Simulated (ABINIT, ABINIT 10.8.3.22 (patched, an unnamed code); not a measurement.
## How the form of the self-energy moves the gap of AlN (P6_3mc)

Wanted: the gap of AlN (P6_3mc) under several approximations, with cost.

Calculated with ABINIT 10.8.3.22 (patched build); LDA and many-body steps on it, plane waves.

The database entry behind the starting cell differs from later determinations by our own check (inner coordinate u about 0.002 short), so it need not match the best structure at ambient conditions.

## Step 1: The structure

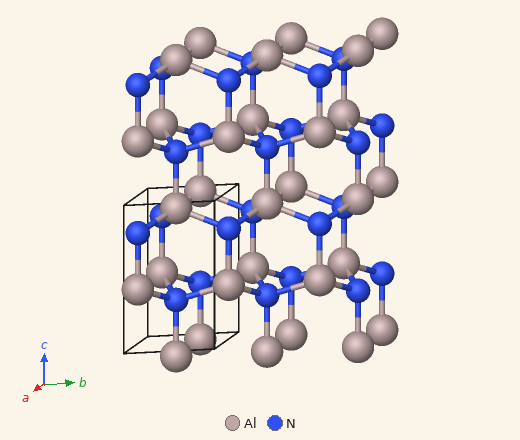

The cell as given, slightly off an axis (aluminium light grey, nitrogen blue). 2×3×2 cells are drawn. Some periodic images of atoms are drawn too.

The cell and positions come from the Crystallography Open Database and are kept as given unless a step says otherwise.

## Step 2: Empty states on the mesh, 3×3×2 mesh, 144 bands

This step: ABINIT 10.8.3.22 (patched build); DFT, LDA, plane waves, norm-conserving pseudopotentials.

The sums over transitions need many empty states on a uniform mesh; this step solves for them.

The input, run.abi:

```
acell 3*1.0 Angstrom
rprim 
  3.113000000011 -0.000000000003 0.000000000000
  -1.556500000003 2.695937081992 0.000000000000
  0.000000000000 0.000000000000 4.981000000000
ntypat 2
znucl 13 7
natom 4
typat 1 1 2 2
xred 
  0.333333333333 0.666666666667 0.000000000000
  0.666666666667 0.333333333333 0.500000000000
  0.333333333333 0.666666666667 0.380000000000
  0.666666666667 0.333333333333 0.880000000000
pp_dirpath "pseudos"
pseudos "Al.upf, N.upf"
ecut 36
ngkpt 3 3 2
nshiftk 1
shiftk 0 0 0
kptopt 1
chksymbreak 0
iscf -2
irdden 1
istwfk *1
nband 144
nbdbuf 12
tolwfr 1e-09
nstep 60
prtvol 0
indata_prefix "in"
outdata_prefix "out"
tmpdata_prefix "tmp"
```

Command:

```
abinit run.abi > log
```

Numbers of over 12 decimals in the logs are rounded to 6 here.

The log of the run:

```text
.Version 10.8.3.22 of ABINIT. v10.8.2 released Aug 2026.

 Symmetries : space group P6_3 m c (#186); Bravais hP (primitive hexag.)
[... echo of the input left out ...]
== DATASET  1 ==================================================================
-   mpi_nproc: 1, omp_nthreads: -1 (-1 if OMP is not activated)

--- !DatasetInfo
iteration_state: {dtset: 1, }
dimensions: {natom: 4, nkpt: 6, mband: 144, nsppol: 1, nspinor: 1, nspden: 1, mpw: 2934, }
cutoff_energies: {ecut:  36.0, pawecutdg:  -1.0, }
[...]
4.04115    4.05507    4.07066    4.07066    4.18779    4.18779    4.21880    4.24943
   4.31002    4.31803    4.31803    4.52845    4.52885    4.53282    4.61939    4.63761
 prteigrs : prtvol=0 or 1, do not print more k-points.

== END DATASET(S) ==============================================================
================================================================================

 -outvars: echo values of variables after computation  --------
            nband         144
             nkpt           6
          spgroup         186
 [... the other variables as echoed above ...]

 Calculation completed.
```

The job ended after 62 s (1 MPI rank of Arm Neoverse V2, shared host; peak memory 0.1 GiB).

This step gave:

```
gap                                                           : 4.255 eV
k of the valence top                                          : 0, 0, 0
k of the conduction bottom                                    : 0, 0, 0
least direct gap                                              : 4.255 eV
k points computed                                             : 6
lowest point of the top converged band, above the valence top : 105.1091 eV
```

On this mesh the gap is 4.255 eV.

The density comes from a self-consistent run that is not shown.

## Step 3: Screening, 3×3×2 mesh, 58 bands, screening to 141.5 eV

The RPA dielectric matrix is built and inverted for each q.

This step: RPA screening on LDA, plane waves, norm-conserving pseudopotentials.

Edit run.abi of step 2 so:

```diff
@@ -22,10 +22,11 @@
 chksymbreak 0
-iscf -2
-irdden 1
 istwfk *1
-nband 144
-nbdbuf 12
-tolwfr 1e-09
-nstep 60
-prtvol 0
+occopt 1
+irdwfk 1
+optdriver 3
+nband 58
+ecuteps 5.2
+inclvkb 2
+awtr 1
+symchi 1
 indata_prefix "in"
```

Command:

```
abinit run.abi > log
```

The log of the run:

```text
.Version 10.8.3.22 of ABINIT. v10.8.2 released Aug 2026.

 Symmetries : space group P6_3 m c (#186); Bravais hP (primitive hexag.)
[... echo of the input left out ...]
== DATASET  1 ==================================================================
-   mpi_nproc: 1, omp_nthreads: -1 (-1 if OMP is not activated)

--- !DatasetInfo
iteration_state: {dtset: 1, }
dimensions: {natom: 4, nkpt: 6, mband: 58, nsppol: 1, nspinor: 1, nspden: 1, mpw: 2934, }
cutoff_energies: {ecut:  36.0, pawecutdg:  -1.0, }
electrons: {nelect:   1.60000000E+01, charge:   0.00000000E+00, occopt:   1.00000000E+00, tsmear:   1.00000000E-02, }

 SCREENING: Calculation of the susceptibility and dielectric matrices

 Based on a program developped by R.W. Godby, V. Olevano, G. Onida, and L. Reining.
 Incorporated in ABINIT by V. Olevano, G.-M. Rignanese, and M. Torrent.
.Using double precision arithmetic ; gwpc =  8

[... cell and pseudopotentials left out ...]
--------------------------------------------------------------------------------

 ==== K-mesh for the wavefunctions ====
 Number of points in the irreducible wedge :     6
[... list of points left out ...]
 Together with 12 symmetry operations and time-reversal symmetry
 yields    18 points in the full Brillouin Zone.

 ==== Q-mesh for the screening function ====
 Number of points in the irreducible wedge :     6
[... list of points left out ...]
 Together with 12 symmetry operations and time-reversal symmetry
 yields    18 points in the full Brillouin Zone.

 setmesh: FFT mesh size selected  =    20x   20x   36
          total number of points  =        14400

 vcoul_init : cutoff-mode = AUXILIARY_FUNCTION
 q-points for optical limit:   1
     1)      0.000010    0.000020    0.000030

- screening: taking advantage of time-reversal symmetry
- Maximum band index for partially occupied states nbvw = 8
- Remaining bands to be divided among processors   nbcw = 50
- Number of bands treated by each node ~50

 Number of electrons calculated from density =   16.0000; Expected =   16.0000
 average of density, n =  0.056718
 r_s =    1.6146
 omega_plasma =   22.9728 [eV]

 calculating chi0 at frequencies [eV] :
  1    0.000000E+00    0.000000E+00
  2    0.000000E+00    2.297283E+01

--------------------------------------------------------------------------------
  q-point number  1        q = ( 0.000000, 0.000000, 0.000000) [r.l.u.]
--------------------------------------------------------------------------------
[... chi0 elements left out ...]
 For q-point:  0.000010 0.000020 0.000030
  dielectric constant =   5.0476
  dielectric constant without local fields =   5.5210

  Average fulfillment of the sum rule on Im[epsilon] for q-point    1 :     64.61  [%]
[... wings left out ...]
  q-point number  2        q = ( 0.333333, 0.000000, 0.000000) [r.l.u.]
--------------------------------------------------------------------------------
[... chi0 elements left out ...]
  Average fulfillment of the sum rule on Im[epsilon] for q-point    2 :     72.34  [%]

 [... 4 further q-points ...]
```

Wall time 8.5 s (1 MPI rank); peak memory 0.15 GiB.

Numbers from this step:

```yaml
eps_infinity_with_local_fields_on_this_mesh_along_the_program_s_q_direction: 5.048
the_same_without_local_fields: 5.521
plasma_frequency: 22.97 eV
plane_waves_in_the_screening_matrix: 147
```

Local fields lower ε∞ by 9 %. On a Γ-centred mesh this coarse the value itself is usually too large, while a short band sum pulls it down.

## Step 4: G0W0, Godby-Needs plasmon pole

The self-energy is evaluated for the states that the input lists, and the levels follow from it, in one-shot runs by the linearised quasiparticle equation.

This step: G0W0 on LDA, plane waves, norm-conserving pseudopotentials.

Edit run.abi of step 3 so:

```diff
@@ -25,8 +25,15 @@
 irdwfk 1
-optdriver 3
+optdriver 4
 nband 58
+gwcalctyp 0
+ecutsigx 36
+symsigma 1
+nkptgw 1
+kptgw 
+  0.0000000000 0.0000000000 0.0000000000
+bdgw 
+  6 10
 ecuteps 5.2
-inclvkb 2
-awtr 1
-symchi 1
+irdscr 1
+ppmodel 1
 indata_prefix "in"
```

Command:

```
abinit run.abi > log
```

The log of the run:

```text
.Version 10.8.3.22 of ABINIT. v10.8.2 released Aug 2026.

 Symmetries : space group P6_3 m c (#186); Bravais hP (primitive hexag.)
[... echo of the input left out ...]
== DATASET  1 ==================================================================
-   mpi_nproc: 1, omp_nthreads: -1 (-1 if OMP is not activated)

--- !DatasetInfo
iteration_state: {dtset: 1, }
dimensions: {natom: 4, nkpt: 6, mband: 58, nsppol: 1, nspinor: 1, nspden: 1, mpw: 2934, }
cutoff_energies: {ecut:  36.0, pawecutdg:  -1.0, }
electrons: {nelect:   1.60000000E+01, charge:   0.00000000E+00, occopt:   1.00000000E+00, tsmear:   1.00000000E-02, }

 SIGMA: Calculation of the GW corrections

 Based on a program developped by R.W. Godby, V. Olevano, G. Onida, and L. Reining.
 Incorporated in ABINIT by V. Olevano, G.-M. Rignanese, and M. Torrent.
.Using double precision arithmetic ; gwpc =  8

[... cell and pseudopotentials left out ...]
--------------------------------------------------------------------------------

 ==== K-mesh for the wavefunctions ====
 Number of points in the irreducible wedge :     6
[... list of points left out ...]
 Together with 12 symmetry operations and time-reversal symmetry
 yields    18 points in the full Brillouin Zone.

 ==== Q-mesh for screening function ====
 Number of points in the irreducible wedge :     6
[... list of points left out ...]
 Together with 12 symmetry operations and time-reversal symmetry
 yields    18 points in the full Brillouin Zone.

 vcoul_init : cutoff-mode = AUXILIARY_FUNCTION
 q-points for optical limit:   1
     1)      0.000010    0.000020    0.000030
 setmesh: FFT mesh size selected  =    27x   27x   54
          total number of points  =        39366

 Number of electrons calculated from density =   16.0000; Expected =   16.0000
 average of density, n =  0.056718
 r_s =    1.6146
 omega_plasma =   22.9728 [eV]

 === KS Band Gaps ===
  >>>> For spin  1
   Minimum direct gap =   4.2550 [eV], located at k-point      :   0.0000  0.0000  0.0000
   Fundamental gap    =   4.2550 [eV], Top of valence bands at :   0.0000  0.0000  0.0000
                                       Bottom of conduction at :   0.0000  0.0000  0.0000
 SIGMA fundamental parameters:
 PLASMON POLE MODEL  1
 number of plane-waves for SigmaX                 2863
 number of plane-waves for SigmaC and W            147
 number of plane-waves for wavefunctions          2863
 number of bands                                    58
 number of independent spin polarizations            1
 number of spinorial components                      1
 number of k-points in IBZ                           6
 number of q-points in IBZ                           6
 number of symmetry operations                      12
 number of k-points in BZ                           18
 number of q-points in BZ                           18
 number of frequencies for dSigma/dE                 9
 frequency step for dSigma/dE [eV]                0.25
 number of omega for Sigma on real axis              0
 max omega for Sigma on real axis  [eV]           0.00
 zcut for avoiding poles [eV]                     0.10

 EPSILON^-1 parameters (SCR file):
 dimension of the eps^-1 matrix on file            147
 dimension of the eps^-1 matrix used               147
 number of plane-waves for wavefunctions          2863
 number of bands                                    58
 number of q-points in IBZ                           6
 number of frequencies                               2
 number of real frequencies                          1
 number of imag frequencies                          1

 matrix elements of self-energy operator (all in [eV])

 Perturbative Calculation

--- !SelfEnergy_ee
iteration_state: {dtset: 1, }
kpoint     : [   0.000,    0.000,    0.000, ]
spin       : 1
KS_gap     :    4.255
QP_gap     :    5.594
Delta_QP_KS:    1.339
data: !SigmaeeData |
     Band     E0 <VxcDFT>   SigX SigC(E0)      Z dSigC/dE  Sig(E)    E-E0       E
        6   5.481 -16.826 -20.889   3.626   0.791  -0.264 -17.172  -0.346   5.135
        7   5.481 -16.826 -20.889   3.626   0.791  -0.264 -17.172  -0.346   5.135
        8   5.659 -16.916 -20.711   3.452   0.793  -0.261 -17.188  -0.272   5.387
        9   9.914 -12.734  -7.790  -3.639   0.818  -0.223 -11.667   1.067  10.981
       10  12.222 -11.070  -5.601  -4.100   0.827  -0.210  -9.939   1.131  13.353

== END DATASET(S) ==============================================================
================================================================================

 -outvars: echo values of variables after computation  --------
           etotal      0.0000000000E+00
            nband          58
             nkpt           6
          spgroup         186
 [... the other variables as echoed above ...]

 Calculation completed.
```

Elapsed: 3.3 s, on 1 MPI rank; peak memory 0.16 GiB.

This step gave:

| Item | Value |
| --- | --- |
| G0W0 gap on the points computed | 5.594 eV |
| starting gap on the mesh | 4.255 eV |
| k of the valence top | 0, 0, 0 |
| k of the conduction bottom | 0, 0, 0 |
| Z at the valence top | 0.793 |
| Z at the conduction bottom | 0.818 |
| least direct G0W0 gap on the computed points | 5.594 eV |

The gap on the mesh goes from 4.26 eV to 5.59 eV, a correction of +1.34 eV.

## Step 5: G0W0, Engel-Farid plasmon pole

Edit run.abi of step 4 so:

```diff
@@ -37,3 +37,3 @@
 irdscr 1
-ppmodel 1
+ppmodel 4
 indata_prefix "in"
```

Command:

```
abinit run.abi > log
```

The log of the run:

```text
.Version 10.8.3.22 of ABINIT. v10.8.2 released Aug 2026.

 Symmetries : space group P6_3 m c (#186); Bravais hP (primitive hexag.)
[... echo of the input left out ...]
== DATASET  1 ==================================================================
-   mpi_nproc: 1, omp_nthreads: -1 (-1 if OMP is not activated)

--- !DatasetInfo
iteration_state: {dtset: 1, }
dimensions: {natom: 4, nkpt: 6, mband: 58, nsppol: 1, nspinor: 1, nspden: 1, mpw: 2934, }
cutoff_energies: {ecut:  36.0, pawecutdg:  -1.0, }
electrons: {nelect:   1.60000000E+01, charge:   0.00000000E+00, occopt:   1.00000000E+00, tsmear:   1.00000000E-02, }

 SIGMA: Calculation of the GW corrections

 Based on a program developped by R.W. Godby, V. Olevano, G. Onida, and L. Reining.
 Incorporated in ABINIT by V. Olevano, G.-M. Rignanese, and M. Torrent.
.Using double precision arithmetic ; gwpc =  8

[... cell and pseudopotentials left out ...]
--------------------------------------------------------------------------------

 ==== K-mesh for the wavefunctions ====
 Number of points in the irreducible wedge :     6
[... list of points left out ...]
 Together with 12 symmetry operations and time-reversal symmetry
 yields    18 points in the full Brillouin Zone.

 ==== Q-mesh for screening function ====
 Number of points in the irreducible wedge :     6
[... list of points left out ...]
 Together with 12 symmetry operations and time-reversal symmetry
 yields    18 points in the full Brillouin Zone.

 vcoul_init : cutoff-mode = AUXILIARY_FUNCTION
 q-points for optical limit:   1
     1)      0.000010    0.000020    0.000030
 setmesh: FFT mesh size selected  =    27x   27x   54
          total number of points  =        39366

 Number of electrons calculated from density =   16.0000; Expected =   16.0000
[...]
number of q-points in IBZ                           6
 number of symmetry operations                      12
 number of k-points in BZ                           18
 number of q-points in BZ                           18
 number of frequencies for dSigma/dE                 9
 frequency step for dSigma/dE [eV]                0.25
 number of omega for Sigma on real axis              0
 max omega for Sigma on real axis  [eV]           0.00
 zcut for avoiding poles [eV]                     0.10

 EPSILON^-1 parameters (SCR file):
 dimension of the eps^-1 matrix on file            147
 dimension of the eps^-1 matrix used               147
 number of plane-waves for wavefunctions          2863
 number of bands                                    58
 number of q-points in IBZ                           6
 number of frequencies                               2
 number of real frequencies                          1
 number of imag frequencies                          1

 matrix elements of self-energy operator (all in [eV])

 Perturbative Calculation

--- !SelfEnergy_ee
iteration_state: {dtset: 1, }
kpoint     : [   0.000,    0.000,    0.000, ]
spin       : 1
KS_gap     :    4.255
QP_gap     :    5.626
Delta_QP_KS:    1.371
data: !SigmaeeData |
     Band     E0 <VxcDFT>   SigX SigC(E0)      Z dSigC/dE  Sig(E)    E-E0       E
        6   5.481 -16.826 -20.889   3.482   0.804  -0.243 -17.293  -0.467   5.014
        7   5.481 -16.826 -20.889   3.482   0.804  -0.243 -17.293  -0.467   5.014
        8   5.659 -16.916 -20.711   3.317   0.806  -0.241 -17.301  -0.385   5.274
        9   9.914 -12.734  -7.790  -3.757   0.831  -0.203 -11.748   0.986  10.900
       10  12.222 -11.070  -5.601  -4.216   0.837  -0.194 -10.021   1.048  13.270

== END DATASET(S) ==============================================================
================================================================================

 -outvars: echo values of variables after computation  --------
           etotal      0.0000000000E+00
            nband          58
             nkpt           6
          spgroup         186
 [... the other variables as echoed above ...]

 Calculation completed.
```

Wall time 2.3 s (1 MPI rank); peak memory 0.16 GiB.

Numbers from this step:

```
G0W0 gap on the points computed              : 5.626 eV
starting gap on the mesh                     : 4.255 eV
k of the valence top                         : 0, 0, 0
k of the conduction bottom                   : 0, 0, 0
Z at the valence top                         : 0.806
Z at the conduction bottom                   : 0.831
least direct G0W0 gap on the computed points : 5.626 eV
```

Against G0W0 in ABINIT (3×3×2 mesh, 58 bands, screening to 141.5 eV, Godby-Needs plasmon pole), the gap moves by +0.032 eV.

## Step 6: G0W0, Hybertsen-Louie plasmon pole

Edit run.abi of step 5 so:

```diff
@@ -37,3 +37,3 @@
 irdscr 1
-ppmodel 4
+ppmodel 2
 indata_prefix "in"
```

Command:

```
abinit run.abi > log
```

The log of the run:

```text
.Version 10.8.3.22 of ABINIT. v10.8.2 released Aug 2026.

 Symmetries : space group P6_3 m c (#186); Bravais hP (primitive hexag.)
[... echo of the input left out ...]
== DATASET  1 ==================================================================
-   mpi_nproc: 1, omp_nthreads: -1 (-1 if OMP is not activated)

--- !DatasetInfo
iteration_state: {dtset: 1, }
dimensions: {natom: 4, nkpt: 6, mband: 58, nsppol: 1, nspinor: 1, nspden: 1, mpw: 2934, }
cutoff_energies: {ecut:  36.0, pawecutdg:  -1.0, }
[...]
8   5.659 -16.916 -20.711   3.236   0.832  -0.202 -17.381  -0.466   5.193
        9   9.914 -12.734  -7.790  -3.922   0.848  -0.179 -11.868   0.866  10.780
       10  12.222 -11.070  -5.601  -4.288   0.853  -0.172 -10.063   1.007  13.229

== END DATASET(S) ==============================================================
================================================================================

 -outvars: echo values of variables after computation  --------
           etotal      0.0000000000E+00
            nband          58
             nkpt           6
          spgroup         186
 [... the other variables as echoed above ...]

 Calculation completed.
```

It took 3.2 s on 1 MPI rank; peak memory 0.16 GiB.

Numbers from this step:

```yaml
g0w0_gap_on_the_points_computed: 5.587 eV
starting_gap_on_the_mesh: 4.255 eV
k_of_the_valence_top: 0, 0, 0
k_of_the_conduction_bottom: 0, 0, 0
least_direct_g0w0_gap_on_the_computed_points: 5.587 eV
```

Against G0W0 in ABINIT (3×3×2 mesh, 58 bands, screening to 141.5 eV, Godby-Needs plasmon pole), the gap moves by −0.007 eV.

## Step 7: One-shot COHSEX

This step: one-shot COHSEX on LDA, plane waves, norm-conserving pseudopotentials.

Edit run.abi of step 6 so:

```diff
@@ -27,3 +27,3 @@
 nband 58
-gwcalctyp 0
+gwcalctyp 7
 ecutsigx 36
@@ -37,3 +37,2 @@
 irdscr 1
-ppmodel 2
 indata_prefix "in"
```

Command:

```
abinit run.abi > log
```

The log of the run:

```text
.Version 10.8.3.22 of ABINIT. v10.8.2 released Aug 2026.

 Symmetries : space group P6_3 m c (#186); Bravais hP (primitive hexag.)
[... echo of the input left out ...]
== DATASET  1 ==================================================================
-   mpi_nproc: 1, omp_nthreads: -1 (-1 if OMP is not activated)

--- !DatasetInfo
iteration_state: {dtset: 1, }
dimensions: {natom: 4, nkpt: 6, mband: 58, nsppol: 1, nspinor: 1, nspden: 1, mpw: 2934, }
cutoff_energies: {ecut:  36.0, pawecutdg:  -1.0, }
[...]
8   5.659 -16.916 -20.711   0.954   1.000   0.000 -19.757  -2.842   2.817
        9   9.914 -12.734  -7.790  -5.113   1.000   0.000 -12.903  -0.170   9.744
       10  12.222 -11.070  -5.601  -5.601   1.000   0.000 -11.203  -0.133  12.089

== END DATASET(S) ==============================================================
================================================================================

 -outvars: echo values of variables after computation  --------
           etotal      0.0000000000E+00
            nband          58
             nkpt           6
          spgroup         186
 [... the other variables as echoed above ...]

 Calculation completed.
```

The job ended after 1.7 s (1 MPI rank; peak memory 0.12 GiB).

Numbers from this step:

```yaml
quasiparticle_gap_on_the_points_computed: 6.927 eV
starting_gap_on_the_mesh: 4.255 eV
k_of_the_valence_top: 0, 0, 0
k_of_the_conduction_bottom: 0, 0, 0
least_direct_quasiparticle_gap_on_the_computed_points: 6.927 eV
```

Against G0W0 in ABINIT (3×3×2 mesh, 58 bands, screening to 141.5 eV, Godby-Needs plasmon pole), the gap moves by +1.333 eV.

[end of part 1 of 2]

[Paths, hosts, dates, memory and timing lines, banners, echoed tables and standing remarks are left out of the program output.]

[Logs are printed without paths, hosts, clocks, repeated set-up lines and the standing remarks that a program may print on its own settings, such as how far it seeks lower states.]

[Runs of the session that timed out or met a known fault of the program may be left out.]

[Hosts, paths, dates, database ids (printed as entryN), source tags and the programs' standing remarks are cut or masked in the printed files.]

[G0W0 gaps are taken among the corrected bands and points alone; a level outside them can change the order at an edge.]

[Where the unnamed code stands beside ABINIT at settings called matched, ABINIT's density can come from a denser mesh and the files from another edition; pairs whose starting gaps differed by over 0.03 eV were left out, so agreement reads better than it is.]
